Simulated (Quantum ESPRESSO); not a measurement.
# CsI: infrared lines

CsI, cubic, space group Fm3̄m (No. 225), with a = 7.454 Å. The modes were computed with LDA in Quantum ESPRESSO (a plane-wave cutoff of 1034 eV and 4 × 4 × 4 k-points), at the computed lattice constants. Each line is drawn with a width of 4 cm⁻¹, chosen for the plot; the lines are those of transverse modes, and the longitudinal ones of polar modes lie higher.

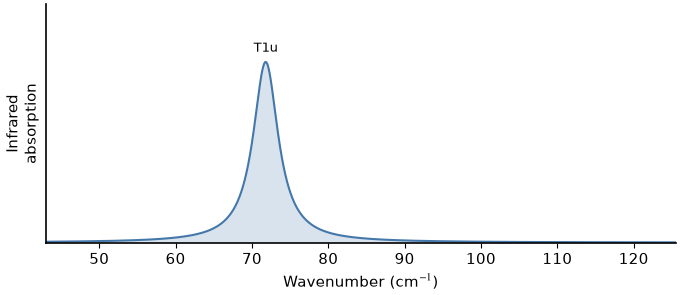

With two atoms in the primitive cell there are 3 optical modes. The two transverse ones lie at 71.8 cm⁻¹; the longitudinal one is lifted by its electric field.

CsI normally takes another structure (Pm3̄m).

Measured cost of this study's runs, whether or not they are used above (LDA, CsI, 2 atoms, k-mesh 4×4×4, cutoff 76 Ry), on shared hosts:

| program | run | q-mesh | hardware | wall time |
| --- | --- | --- | --- | --- |
| Quantum ESPRESSO's pw.x | SCF | – | 2 MPI ranks of Intel Xeon Platinum 8375C at 2.90GHz (Ice Lake) | 11 s |
| Quantum ESPRESSO's ph.x | phonons by linear response | 2×2×2 | 2 MPI ranks of Intel Xeon Platinum 8375C at 2.90GHz (Ice Lake) | 10 min |
| Quantum ESPRESSO's dynmat.x | zone-centre modes, IR and Raman | – | 1 thread of Intel Xeon Platinum 8375C at 2.90GHz (Ice Lake) | 0.6 s |

Each time is that of one step. Some steps read the files of earlier runs, which need not all be listed here.

[This study's Quantum ESPRESSO runs used version 7.5.]
